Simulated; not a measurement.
# SiN (quartet): PBE, BLYP, r2SCAN, B97M-V, PBE0, B3LYP over vertical spin and charge gaps, def2-QZVPP

Aim: run SiN (quartet) with these functionals over vertical spin and charge gaps, and hold them against the top wave-function level at the same points.

Method: def2-QZVPP, all electrons in the functionals; program: unnamed code, Gaussian basis.

To be run: PBE, BLYP, r2SCAN, B97M-V, PBE0, B3LYP, at charge 0, quartet; charge 0, doublet; charge 0, sextet; charge 1, triplet; charge 1, quintet.

## 1. The system

The geometry is a PBE0/def2-TZVP stationary point (not a proven minimum).

2 atoms, charge 0, spin multiplicity 4.

Atoms are counted from 1 here; the program's logs count them from 0.

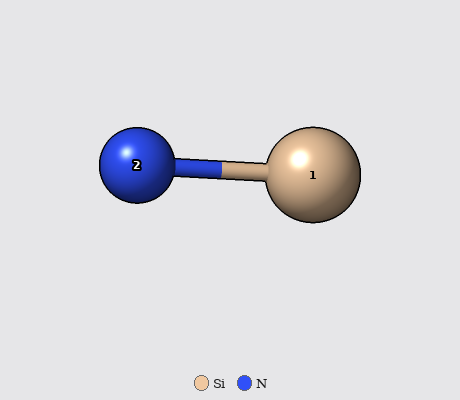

The structure; silicon light orange, nitrogen blue; atoms are numbered from 1 in the order of the file.

No dispersion term is added; B97M-V holds VV10 nonlocal correlation. B3LYP takes the VWN-RPA correlation.

The geometry shown and the zero of energy belong to the point charge 0, quartet. The yardstick, UCCSD(T), and other wave-function levels (R restricted, U unrestricted, valence and pair active spaces) come from earlier runs.

## 2. PBE, charge 0, quartet

File in.yaml:

```yaml
crystal:
  periodic: [false, false, false]
  atoms:
    - {symbol: Si, position_ang: [0.000000, 0.000000, 0.000000]}
    - {symbol: N, position_ang: [0.000000, 0.000000, 1.889128]}
basis:
  gaussian: {orbitals: "def2-QZVPP.json"}
magnetization: {spin_polarized: true, initial_magnetization: 3}
hamiltonian: {xc: {name: PBE}}
output: {orbitals: {seedname: orbitals}}
```

Launch:

```bash
> dft run in.yaml --threads 2 --pin off --events-out ev --progress --plain --max-ram 24576MiB --backend cuda --devices 0, --max-vram 18GiB
```

The program printed, shortened:

```text
Functional definition: PBE
  name "PBE"
  cite "Perdew, Burke & Ernzerhof, Phys. Rev. Lett. 77, 3865 (1996) doi:10.1103/PhysRevLett.77.3865"
  parent pbe
[...]
524 factors; their error is unknown
[...]
mean field -9356.76220800 eV, -343.8546689028 hartree, gradient 6.2e-6 eV, S^2 3.762237; 11 other end points of the search recorded, 0 dependent functions left out
reference -9356.76224187 eV, -343.8546701476 hartree; 12, 9 occupied and 115, 118 virtual orbitals, 524 factors
Total energy: -9356.76224187 eV, -343.8546701476 hartree
```

Run time: 5.5 s. Hardware: 1 × H100 (card shared with other runs) with 2 threads of AMD EPYC 7R13, shared host; peak host memory 0.74 GiB.

From the report: ⟨S²⟩ of the determinant 3.762 (pure quartet: 3.75).

## 3. PBE, charge 0, doublet

in.yaml, as its differences from that of step 2:

```diff
@@ -7,3 +7,3 @@
   gaussian: {orbitals: "def2-QZVPP.json"}
-magnetization: {spin_polarized: true, initial_magnetization: 3}
+magnetization: {spin_polarized: true, initial_magnetization: 1}
 hamiltonian: {xc: {name: PBE}}
```

The command is unchanged.

The program printed, shortened:

```text
Functional definition: PBE
  name "PBE"
  cite "Perdew, Burke & Ernzerhof, Phys. Rev. Lett. 77, 3865 (1996) doi:10.1103/PhysRevLett.77.3865"
  parent pbe
[...]
524 factors; their error is unknown
[...]
mean field -9358.68041039 eV, -343.9251615405 hartree, gradient 5.7e-6 eV, S^2 0.777370; 9 other end points of the search recorded, 0 dependent functions left out
reference -9358.68044103 eV, -343.9251626663 hartree; 11, 10 occupied and 116, 117 virtual orbitals, 524 factors
Total energy: -9358.68044103 eV, -343.9251626663 hartree
```

Wall time 8.5 s (1 × H100 (card shared with other runs) with 2 threads of AMD EPYC 7R13, shared host); peak host memory 0.75 GiB.

From the report: ⟨S²⟩ of the determinant 0.777 (pure doublet: 0.75).

From charge 0, quartet: -44.2 kcal/mol.

## 4. PBE, charge 0, sextet

in.yaml, as its differences from that of step 3:

```diff
@@ -7,3 +7,3 @@
   gaussian: {orbitals: "def2-QZVPP.json"}
-magnetization: {spin_polarized: true, initial_magnetization: 1}
+magnetization: {spin_polarized: true, initial_magnetization: 5}
 hamiltonian: {xc: {name: PBE}}
```

The command is unchanged.

The program printed, shortened:

```text
Functional definition: PBE
  name "PBE"
  cite "Perdew, Burke & Ernzerhof, Phys. Rev. Lett. 77, 3865 (1996) doi:10.1103/PhysRevLett.77.3865"
  parent pbe
[...]
524 factors; their error is unknown
[...]
mean field -9354.57485038 eV, -343.7742849929 hartree, gradient 2.4e-5 eV, S^2 8.754804; 0 other end points of the search recorded, 0 dependent functions left out
reference -9354.57488593 eV, -343.7742862993 hartree; 13, 8 occupied and 114, 119 virtual orbitals, 524 factors
Total energy: -9354.57488593 eV, -343.7742862993 hartree
```

Wall time 4.5 s (1 × H100 (card shared with other runs) with 2 threads of AMD EPYC 7R13, shared host); peak host memory 0.74 GiB.

From the report: ⟨S²⟩ of the determinant 8.755 (pure sextet: 8.75).

From charge 0, quartet: +50.4 kcal/mol.

## 5. PBE, charge 1, triplet

in.yaml, as its differences from that of step 4:

```diff
@@ -7,3 +7,4 @@
   gaussian: {orbitals: "def2-QZVPP.json"}
-magnetization: {spin_polarized: true, initial_magnetization: 5}
+total_charge: 1
+magnetization: {spin_polarized: true, initial_magnetization: 2}
 hamiltonian: {xc: {name: PBE}}
```

Launched as before.

The program printed, shortened:

```text
Functional definition: PBE
  name "PBE"
  cite "Perdew, Burke & Ernzerhof, Phys. Rev. Lett. 77, 3865 (1996) doi:10.1103/PhysRevLett.77.3865"
  parent pbe
[...]
524 factors; their error is unknown
[...]
mean field -9349.24192301 eV, -343.5783035269 hartree, gradient 1.8e-6 eV, S^2 2.005509; 5 other end points of the search recorded, 0 dependent functions left out
reference -9349.24195568 eV, -343.5783047273 hartree; 11, 9 occupied and 116, 118 virtual orbitals, 524 factors
Total energy: -9349.24195568 eV, -343.5783047273 hartree
```

It took 3.4 s on 1 × H100 (card shared with other runs) with 2 threads of AMD EPYC 7R13, shared host; peak host memory 0.75 GiB.

From the report: ⟨S²⟩ of the determinant 2.006 (pure triplet: 2.00).

From charge 0, quartet: +173.4 kcal/mol.

## 6. PBE, charge 1, quintet

in.yaml, as its differences from that of step 5:

```diff
@@ -8,3 +8,3 @@
 total_charge: 1
-magnetization: {spin_polarized: true, initial_magnetization: 2}
+magnetization: {spin_polarized: true, initial_magnetization: 4}
 hamiltonian: {xc: {name: PBE}}
```

Same command.

The program printed, shortened:

```text
Functional definition: PBE
  name "PBE"
  cite "Perdew, Burke & Ernzerhof, Phys. Rev. Lett. 77, 3865 (1996) doi:10.1103/PhysRevLett.77.3865"
  parent pbe
[...]
524 factors; their error is unknown
[...]
mean field -9346.78536249 eV, -343.4880265930 hartree, gradient 1.3e-5 eV, S^2 6.005990; 1 other end points of the search recorded, 0 dependent functions left out
reference -9346.78540321 eV, -343.4880280892 hartree; 12, 8 occupied and 115, 119 virtual orbitals, 524 factors
Total energy: -9346.78540321 eV, -343.4880280892 hartree
```

Wall time 2.2 s (1 × H100 (card shared with other runs) with 2 threads of AMD EPYC 7R13, shared host); peak host memory 0.75 GiB.

From the report: ⟨S²⟩ of the determinant 6.006 (pure quintet: 6.00).

From charge 0, quartet: +230.1 kcal/mol.

## 7. BLYP, charge 0, quartet

File in.yaml:

```yaml
crystal:
  periodic: [false, false, false]
  atoms:
    - {symbol: Si, position_ang: [0.000000, 0.000000, 0.000000]}
    - {symbol: N, position_ang: [0.000000, 0.000000, 1.889128]}
basis:
  gaussian: {orbitals: "def2-QZVPP.json"}
magnetization: {spin_polarized: true, initial_magnetization: 3}
hamiltonian: {xc: {name: BLYP}}
```

Same command.

The program printed, shortened:

```text
Functional definition: BLYP
  name "BLYP"
  cite "Becke, Phys. Rev. A 38, 3098 (1988) doi:10.1103/PhysRevA.38.3098"
  cite "Lee, Yang & Parr, Phys. Rev. B 37, 785 (1988) doi:10.1103/PhysRevB.37.785"
[...]
524 factors; their error is unknown
[...]
mean field -9362.51976343 eV, -344.0662551624 hartree, gradient 2.6e-6 eV, S^2 3.760011; 12 other end points of the search recorded, 0 dependent functions left out
reference -9362.52000216 eV, -344.0662639356 hartree; 12, 9 occupied and 115, 118 virtual orbitals, 524 factors
Total energy: -9362.52000216 eV, -344.0662639356 hartree
```

Wall time 7.5 s (1 × H100 (card shared with other runs) with 2 threads of AMD EPYC 7R13, shared host); peak host memory 0.75 GiB.

From the report: ⟨S²⟩ of the determinant 3.760 (pure quartet: 3.75).

## 8. BLYP, charge 0, doublet

in.yaml, as its differences from that of step 7:

```diff
@@ -7,3 +7,3 @@
   gaussian: {orbitals: "def2-QZVPP.json"}
-magnetization: {spin_polarized: true, initial_magnetization: 3}
+magnetization: {spin_polarized: true, initial_magnetization: 1}
 hamiltonian: {xc: {name: BLYP}}
```

The command is unchanged.

The program printed, shortened:

```text
Functional definition: BLYP
  name "BLYP"
  cite "Becke, Phys. Rev. A 38, 3098 (1988) doi:10.1103/PhysRevA.38.3098"
  cite "Lee, Yang & Parr, Phys. Rev. B 37, 785 (1988) doi:10.1103/PhysRevB.37.785"
[...]
524 factors; their error is unknown
[...]
mean field -9364.53988670 eV, -344.1404933233 hartree, gradient 7.3e-6 eV, S^2 0.773440; 12 other end points of the search recorded, 0 dependent functions left out
reference -9364.54012276 eV, -344.1405019982 hartree; 11, 10 occupied and 116, 117 virtual orbitals, 524 factors
Total energy: -9364.54012276 eV, -344.1405019982 hartree
```

It took 8 s on 1 × H100 (card shared with other runs) with 2 threads of AMD EPYC 7R13, shared host; peak host memory 0.75 GiB.

From the report: ⟨S²⟩ of the determinant 0.773 (pure doublet: 0.75).

From charge 0, quartet: -46.6 kcal/mol.

## 9. BLYP, charge 0, sextet

in.yaml, as its differences from that of step 8:

```diff
@@ -7,3 +7,3 @@
   gaussian: {orbitals: "def2-QZVPP.json"}
-magnetization: {spin_polarized: true, initial_magnetization: 1}
+magnetization: {spin_polarized: true, initial_magnetization: 5}
 hamiltonian: {xc: {name: BLYP}}
```

Same command.

The program printed, shortened:

```text
Functional definition: BLYP
  name "BLYP"
  cite "Becke, Phys. Rev. A 38, 3098 (1988) doi:10.1103/PhysRevA.38.3098"
  cite "Lee, Yang & Parr, Phys. Rev. B 37, 785 (1988) doi:10.1103/PhysRevB.37.785"
[...]
524 factors; their error is unknown
[...]
mean field -9360.06241060 eV, -343.9759491113 hartree, gradient 3.1e-5 eV, S^2 8.755086; 0 other end points of the search recorded, 0 dependent functions left out
reference -9360.06265304 eV, -343.9759580209 hartree; 13, 8 occupied and 114, 119 virtual orbitals, 524 factors
Total energy: -9360.06265304 eV, -343.9759580209 hartree
```

Run time: 2.6 s. Hardware: 1 × H100 (card shared with other runs) with 2 threads of AMD EPYC 7R13, shared host; peak host memory 0.74 GiB.

From the report: ⟨S²⟩ of the determinant 8.755 (pure sextet: 8.75).

From charge 0, quartet: +56.7 kcal/mol.

## 10. BLYP, charge 1, triplet

in.yaml, as its differences from that of step 9:

```diff
@@ -7,3 +7,4 @@
   gaussian: {orbitals: "def2-QZVPP.json"}
-magnetization: {spin_polarized: true, initial_magnetization: 5}
+total_charge: 1
+magnetization: {spin_polarized: true, initial_magnetization: 2}
 hamiltonian: {xc: {name: BLYP}}
```

Same command.

The program printed, shortened:

```text
Functional definition: BLYP
  name "BLYP"
  cite "Becke, Phys. Rev. A 38, 3098 (1988) doi:10.1103/PhysRevA.38.3098"
  cite "Lee, Yang & Parr, Phys. Rev. B 37, 785 (1988) doi:10.1103/PhysRevB.37.785"
[...]
524 factors; their error is unknown
[...]
mean field -9355.21311274 eV, -343.7977407022 hartree, gradient 1.7e-5 eV, S^2 2.004866; 5 other end points of the search recorded, 0 dependent functions left out
reference -9355.21336157 eV, -343.7977498462 hartree; 11, 9 occupied and 116, 118 virtual orbitals, 524 factors
Total energy: -9355.21336157 eV, -343.7977498462 hartree
```

It took 7 s on 1 × H100 (card shared with other runs) with 2 threads of AMD EPYC 7R13, shared host; peak host memory 0.74 GiB.

From the report: ⟨S²⟩ of the determinant 2.005 (pure triplet: 2.00).

From charge 0, quartet: +168.5 kcal/mol.

## 11. BLYP, charge 1, quintet

in.yaml, as its differences from that of step 10:

```diff
@@ -8,3 +8,3 @@
 total_charge: 1
-magnetization: {spin_polarized: true, initial_magnetization: 2}
+magnetization: {spin_polarized: true, initial_magnetization: 4}
 hamiltonian: {xc: {name: BLYP}}
```

Same command.

The program printed, shortened:

```text
Functional definition: BLYP
  name "BLYP"
  cite "Becke, Phys. Rev. A 38, 3098 (1988) doi:10.1103/PhysRevA.38.3098"
  cite "Lee, Yang & Parr, Phys. Rev. B 37, 785 (1988) doi:10.1103/PhysRevB.37.785"
[...]
524 factors; their error is unknown
[...]
mean field -9352.60301046 eV, -343.7018212125 hartree, gradient 6.4e-5 eV, S^2 6.005772; 1 other end points of the search recorded, 0 dependent functions left out
reference -9352.60326356 eV, -343.7018305137 hartree; 12, 8 occupied and 115, 119 virtual orbitals, 524 factors
Total energy: -9352.60326356 eV, -343.7018305137 hartree
```

Run time: 2 s. Hardware: 1 × H100 (card shared with other runs) with 2 threads of AMD EPYC 7R13, shared host; peak host memory 0.74 GiB.

From the report: ⟨S²⟩ of the determinant 6.006 (pure quintet: 6.00).

From charge 0, quartet: +228.7 kcal/mol.

## 12. r2SCAN, charge 0, quartet

File in.yaml:

```yaml
crystal:
  periodic: [false, false, false]
  atoms:
    - {symbol: Si, position_ang: [0.000000, 0.000000, 0.000000]}
    - {symbol: N, position_ang: [0.000000, 0.000000, 1.889128]}
basis:
  gaussian: {orbitals: "def2-QZVPP.json"}
magnetization: {spin_polarized: true, initial_magnetization: 3}
hamiltonian: {xc: {name: r2SCAN}}
```

The command is unchanged.

The program printed, shortened:

```text
Functional definition: r2SCAN
  name "r2SCAN"
  cite "Furness, Kaplan, Ning, Perdew & Sun, J. Phys. Chem. Lett. 11, 8208 (2020) doi:10.1021/acs.jpclett.0c02405"
  cite "Furness, Kaplan, Ning, Perdew & Sun, J. Phys. Chem. Lett. 11, 9248 (2020) doi:10.1021/acs.jpclett.0c03077"
  parent r2scan
[...]
524 factors; their error is unknown
[...]
mean field -9360.90690554 eV, -344.0069837282 hartree, gradient 3.2e-6 eV, S^2 3.774687; 14 other end points of the search recorded, 0 dependent functions left out
reference -9360.90691958 eV, -344.0069842439 hartree; 12, 9 occupied and 115, 118 virtual orbitals, 524 factors
Total energy: -9360.90691958 eV, -344.0069842439 hartree
```

Wall time 9.5 s (1 × H100 (card shared with other runs) with 2 threads of AMD EPYC 7R13, shared host); peak host memory 0.76 GiB.

From the report: ⟨S²⟩ of the determinant 3.775 (pure quartet: 3.75).

## 13. r2SCAN, charge 0, doublet

in.yaml, as its differences from that of step 12:

```diff
@@ -7,3 +7,3 @@
   gaussian: {orbitals: "def2-QZVPP.json"}
-magnetization: {spin_polarized: true, initial_magnetization: 3}
+magnetization: {spin_polarized: true, initial_magnetization: 1}
 hamiltonian: {xc: {name: r2SCAN}}
```

Launched as before.

The program printed, shortened:

```text
Functional definition: r2SCAN
  name "r2SCAN"
  cite "Furness, Kaplan, Ning, Perdew & Sun, J. Phys. Chem. Lett. 11, 8208 (2020) doi:10.1021/acs.jpclett.0c02405"
  cite "Furness, Kaplan, Ning, Perdew & Sun, J. Phys. Chem. Lett. 11, 9248 (2020) doi:10.1021/acs.jpclett.0c03077"
  parent r2scan
[...]
524 factors; their error is unknown
[...]
mean field -9362.56343872 eV, -344.0678601995 hartree, gradient 4.7e-6 eV, S^2 0.872536; 10 other end points of the search recorded, 0 dependent functions left out
reference -9362.56345190 eV, -344.0678606838 hartree; 11, 10 occupied and 116, 117 virtual orbitals, 524 factors
Total energy: -9362.56345190 eV, -344.0678606838 hartree
```

Wall time 9.5 s (1 × H100 (card shared with other runs) with 2 threads of AMD EPYC 7R13, shared host); peak host memory 0.77 GiB.

From the report: ⟨S²⟩ of the determinant 0.873 (pure doublet: 0.75).

From charge 0, quartet: -38.2 kcal/mol.

## 14. r2SCAN, charge 0, sextet

in.yaml, as its differences from that of step 13:

```diff
@@ -7,3 +7,3 @@
   gaussian: {orbitals: "def2-QZVPP.json"}
-magnetization: {spin_polarized: true, initial_magnetization: 1}
+magnetization: {spin_polarized: true, initial_magnetization: 5}
 hamiltonian: {xc: {name: r2SCAN}}
```

Launched as before.

The program printed, shortened:

```text
Functional definition: r2SCAN
  name "r2SCAN"
  cite "Furness, Kaplan, Ning, Perdew & Sun, J. Phys. Chem. Lett. 11, 8208 (2020) doi:10.1021/acs.jpclett.0c02405"
  cite "Furness, Kaplan, Ning, Perdew & Sun, J. Phys. Chem. Lett. 11, 9248 (2020) doi:10.1021/acs.jpclett.0c03077"
  parent r2scan
[...]
524 factors; their error is unknown
[...]
mean field -9359.01110840 eV, -343.9373144680 hartree, gradient 6.1e-5 eV, S^2 8.761078; 0 other end points of the search recorded, 0 dependent functions left out
reference -9359.01112328 eV, -343.9373150150 hartree; 13, 8 occupied and 114, 119 virtual orbitals, 524 factors
Total energy: -9359.01112328 eV, -343.9373150150 hartree
```

Wall time 5.5 s (1 × H100 (card shared with other runs) with 2 threads of AMD EPYC 7R13, shared host); peak host memory 0.75 GiB.

From the report: ⟨S²⟩ of the determinant 8.761 (pure sextet: 8.75).

From charge 0, quartet: +43.7 kcal/mol.

## 15. r2SCAN, charge 1, triplet

in.yaml, as its differences from that of step 14:

```diff
@@ -7,3 +7,4 @@
   gaussian: {orbitals: "def2-QZVPP.json"}
-magnetization: {spin_polarized: true, initial_magnetization: 5}
+total_charge: 1
+magnetization: {spin_polarized: true, initial_magnetization: 2}
 hamiltonian: {xc: {name: r2SCAN}}
```

Launched as before.

The program printed, shortened:

```text
Functional definition: r2SCAN
  name "r2SCAN"
  cite "Furness, Kaplan, Ning, Perdew & Sun, J. Phys. Chem. Lett. 11, 8208 (2020) doi:10.1021/acs.jpclett.0c02405"
  cite "Furness, Kaplan, Ning, Perdew & Sun, J. Phys. Chem. Lett. 11, 9248 (2020) doi:10.1021/acs.jpclett.0c03077"
  parent r2scan
[...]
524 factors; their error is unknown
[...]
mean field -9353.21143567 eV, -343.7241804263 hartree, gradient 1.8e-6 eV, S^2 2.009504; 5 other end points of the search recorded, 0 dependent functions left out
reference -9353.21144739 eV, -343.7241808571 hartree; 11, 9 occupied and 116, 118 virtual orbitals, 524 factors
Total energy: -9353.21144739 eV, -343.7241808571 hartree
```

It took 8 s on 1 × H100 (card shared with other runs) with 2 threads of AMD EPYC 7R13, shared host; peak host memory 0.76 GiB.

From the report: ⟨S²⟩ of the determinant 2.010 (pure triplet: 2.00).

From charge 0, quartet: +177.5 kcal/mol.

## 16. r2SCAN, charge 1, quintet

in.yaml, as its differences from that of step 15:

```diff
@@ -8,3 +8,3 @@
 total_charge: 1
-magnetization: {spin_polarized: true, initial_magnetization: 2}
+magnetization: {spin_polarized: true, initial_magnetization: 4}
 hamiltonian: {xc: {name: r2SCAN}}
```

Same command.

The program printed, shortened:

```text
Functional definition: r2SCAN
  name "r2SCAN"
  cite "Furness, Kaplan, Ning, Perdew & Sun, J. Phys. Chem. Lett. 11, 8208 (2020) doi:10.1021/acs.jpclett.0c02405"
  cite "Furness, Kaplan, Ning, Perdew & Sun, J. Phys. Chem. Lett. 11, 9248 (2020) doi:10.1021/acs.jpclett.0c03077"
  parent r2scan
[...]
524 factors; their error is unknown
[...]
mean field -9351.06511876 eV, -343.6453047350 hartree, gradient 4.5e-5 eV, S^2 6.014600; 1 other end points of the search recorded, 0 dependent functions left out
reference -9351.06513356 eV, -343.6453052786 hartree; 12, 8 occupied and 115, 119 virtual orbitals, 524 factors
Total energy: -9351.06513356 eV, -343.6453052786 hartree
```

It took 3.6 s on 1 × H100 (card shared with other runs) with 2 threads of AMD EPYC 7R13, shared host; peak host memory 0.75 GiB.

From the report: ⟨S²⟩ of the determinant 6.015 (pure quintet: 6.00).

From charge 0, quartet: +227.0 kcal/mol.

## 17. B97M-V, charge 0, quartet

File in.yaml:

```yaml
crystal:
  periodic: [false, false, false]
  atoms:
    - {symbol: Si, position_ang: [0.000000, 0.000000, 0.000000]}
    - {symbol: N, position_ang: [0.000000, 0.000000, 1.889128]}
basis:
  gaussian: {orbitals: "def2-QZVPP.json"}
magnetization: {spin_polarized: true, initial_magnetization: 3}
hamiltonian: {xc: {name: B97M-V}}
```

The command is unchanged.

The program printed, shortened:

```text
Functional definition: B97M-V
  name "B97M-V"
  cite "Mardirossian & Head-Gordon, J. Chem. Phys. 142, 074111 (2015) doi:10.1063/1.4907719"
  cite "Becke, J. Chem. Phys. 107, 8554 (1997) doi:10.1063/1.475007"
  cite "Vydrov & Van Voorhis, J. Chem. Phys. 133, 244103 (2010) doi:10.1063/1.3521275"
  # Of w^i u^j: cxij and so on, Table III.
[...]
  gx(w, u) = cx00 + cx01*u + cx02*u^2 + (cx10 + cx11*u)*w
[...]
  gos(w, u) = cos00 + cos01*u + cos03*u^3 + cos10*w + cos32*w^3*u^2
[...]
      + integral(e_c_pw_mod_opposite_spin*gos(b97_w_opposite, b97_u_opposite)) + vv10(b, c)
524 factors; their error is unknown
[...]
mean field -9360.07262841 eV, -343.9763246090 hartree, gradient 2.5e-6 eV, S^2 3.766135; 13 other end points of the search recorded, 0 dependent functions left out
reference -9360.07267780 eV, -343.9763264239 hartree; 12, 9 occupied and 115, 118 virtual orbitals, 524 factors
Total energy: -9360.07267780 eV, -343.9763264239 hartree
```

Run time: 9.5 s. Hardware: 1 × H100 (card shared with other runs) with 2 threads of AMD EPYC 7R13, shared host; peak host memory 0.79 GiB.

From the report: ⟨S²⟩ of the determinant 3.766 (pure quartet: 3.75).

## 18. B97M-V, charge 0, doublet

in.yaml, as its differences from that of step 17:

```diff
@@ -7,3 +7,3 @@
   gaussian: {orbitals: "def2-QZVPP.json"}
-magnetization: {spin_polarized: true, initial_magnetization: 3}
+magnetization: {spin_polarized: true, initial_magnetization: 1}
 hamiltonian: {xc: {name: B97M-V}}
```

Same command.

The program printed, shortened:

```text
Functional definition: B97M-V
  name "B97M-V"
  cite "Mardirossian & Head-Gordon, J. Chem. Phys. 142, 074111 (2015) doi:10.1063/1.4907719"
  cite "Becke, J. Chem. Phys. 107, 8554 (1997) doi:10.1063/1.475007"
  cite "Vydrov & Van Voorhis, J. Chem. Phys. 133, 244103 (2010) doi:10.1063/1.3521275"
  # Of w^i u^j: cxij and so on, Table III.
[...]
  gx(w, u) = cx00 + cx01*u + cx02*u^2 + (cx10 + cx11*u)*w
[...]
  gos(w, u) = cos00 + cos01*u + cos03*u^3 + cos10*w + cos32*w^3*u^2
[...]
      + integral(e_c_pw_mod_opposite_spin*gos(b97_w_opposite, b97_u_opposite)) + vv10(b, c)
524 factors; their error is unknown
[...]
mean field -9361.81372275 eV, -344.0403086459 hartree, gradient 2.8e-5 eV, S^2 0.841406; 9 other end points of the search recorded, 0 dependent functions left out
reference -9361.81376872 eV, -344.0403103351 hartree; 11, 10 occupied and 116, 117 virtual orbitals, 524 factors
Total energy: -9361.81376872 eV, -344.0403103351 hartree
```

It took 8 s on 1 × H100 (card shared with other runs) with 2 threads of AMD EPYC 7R13, shared host; peak host memory 0.79 GiB.

From the report: ⟨S²⟩ of the determinant 0.841 (pure doublet: 0.75).

From charge 0, quartet: -40.2 kcal/mol.

(Continued in part 2 of 2.)
